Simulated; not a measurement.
# Monte Carlo simulation of the spins in GdGa

GdGa (space group Cmcm, No. 63), a = 4.254 Å, b = 11.076 Å and c = 4.143 Å. Classical Heisenberg spins (432 of them), simulated by Monte Carlo with exchange couplings computed with PBEsol with a Hubbard term (U − J = 6.0 eV on Gd, a chosen value on which the result depends).

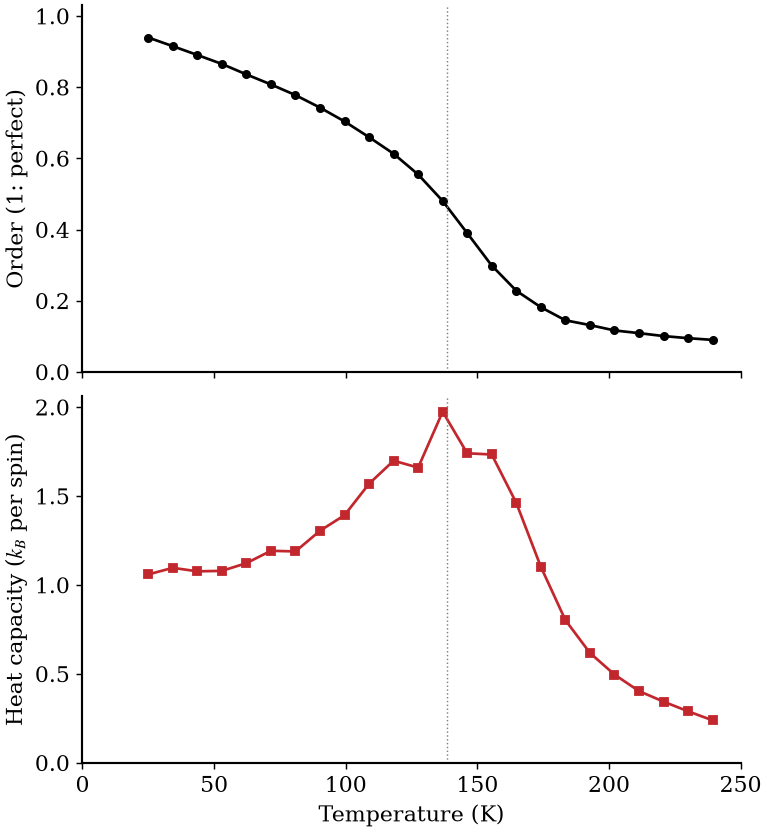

The heat capacity peaks near 139 K, where the ferromagnetic order breaks down; the grid of temperatures makes this uncertain by some 9 K. Mean-field theory with the same couplings puts the transition at 202 K, about 50 % higher, because it leaves out the fluctuations of neighbouring spins. Couplings and temperature belong to the order that was computed; the real material may order differently. Above the peak a little order remains because the simulated piece of crystal is finite, and the scatter of the points is statistical. Towards low temperature the heat capacity tends to one k_B per spin, not to zero: the spins are classical vectors.

The run says nothing on whether this crystal structure is the stable one.

The run (SCF, exchange couplings and bands, from a saved state, PBEsol+U, spin-polarised, GdGa, 4 atoms, k-mesh 10×10×10, cutoff 420 eV) took 71 min on 4 threads of Arm Neoverse V1, shared host. The earlier runs whose files it reads are not counted.
